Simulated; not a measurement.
# ε₂ of InSe: LDA, PBEsol and r²SCAN compared

InSe, trigonal, space group R3m (No. 160); a = 4.000 Å and c = 25.320 Å. The same cell was run with LDA, PBEsol and r²SCAN on 10 × 10 × 10 k-points with the bands interpolated in between, from independent transitions between the bands. The plot shows ε₂ for a field across the optic axis.

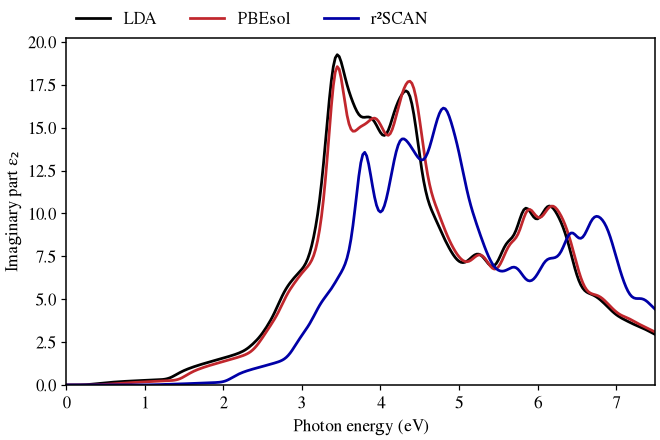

| functional | smallest vertical gap (eV) | ε∞, field across the optic axis |
| --- | --- | --- |
| LDA | 0.22 | 9.39 |
| PBEsol | 0.34 | 9.08 |
| r²SCAN | 0.87 | 7.59 |

r²SCAN opens the widest vertical gap, 0.87 eV, 0.65 eV more than LDA, and has the lowest ε∞. Local fields are left out. All of these functionals as a rule give too small a gap. Spin–orbit coupling, sizeable for In, isn't included.

Values given without a source come from calculations.

Wall times of the underlying runs (SCF, optical response and bands, InSe, 4 atoms, k-mesh 7×7×7, dense mesh 10×10×10), all on 4 threads of AMD EPYC 7B13 (Zen 3), shared host:

| level | cutoff | wall time |
| --- | --- | --- |
| PBEsol | 420 eV | 1.8 min |
| LDA | 420 eV | 1.8 min |
| r2SCAN | 500 eV | 2.8 min |
